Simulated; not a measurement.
# NaHF₂: infrared lines

NaHF₂, monoclinic, space group C2 (No. 5); a = 4.957 Å, b = 5.646 Å, c = 3.140 Å and β = 100.4°. Zone-centre modes computed with PBEsol+D3(BJ) by linear response (a plane-wave cutoff of 420 eV and 6 × 6 × 8 k-points), at the computed lattice constants. Each line is drawn with a width of 6 cm⁻¹, chosen for the plot; the lines are those of transverse modes, and the longitudinal ones of polar modes lie higher.

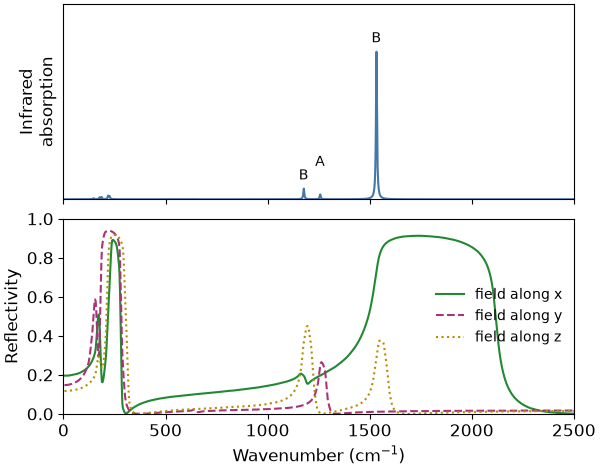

Of the 12 modes at the zone centre three are acoustic. The other 9 lie at nine frequencies. The strongest infrared line is the B one at 1533.3 cm⁻¹. With the field along x more than 80 % of the light is reflected from about 235 to 265 cm⁻¹ and from about 1545 to 2055 cm⁻¹: reststrahlen bands. The reflectivity treats each mode as an oscillator whose damping is assumed to be 2 % of its frequency.

The structure is taken as given: this run doesn't tell whether it is the form that the compound takes at room conditions.

Cost of the run (DFPT phonons, PBEsol+D3(BJ), NaHF2, 4 atoms, k-mesh 6×6×8, cutoff 420 eV): 78 s of wall time on 2 threads of Arm Neoverse V1, shared host.
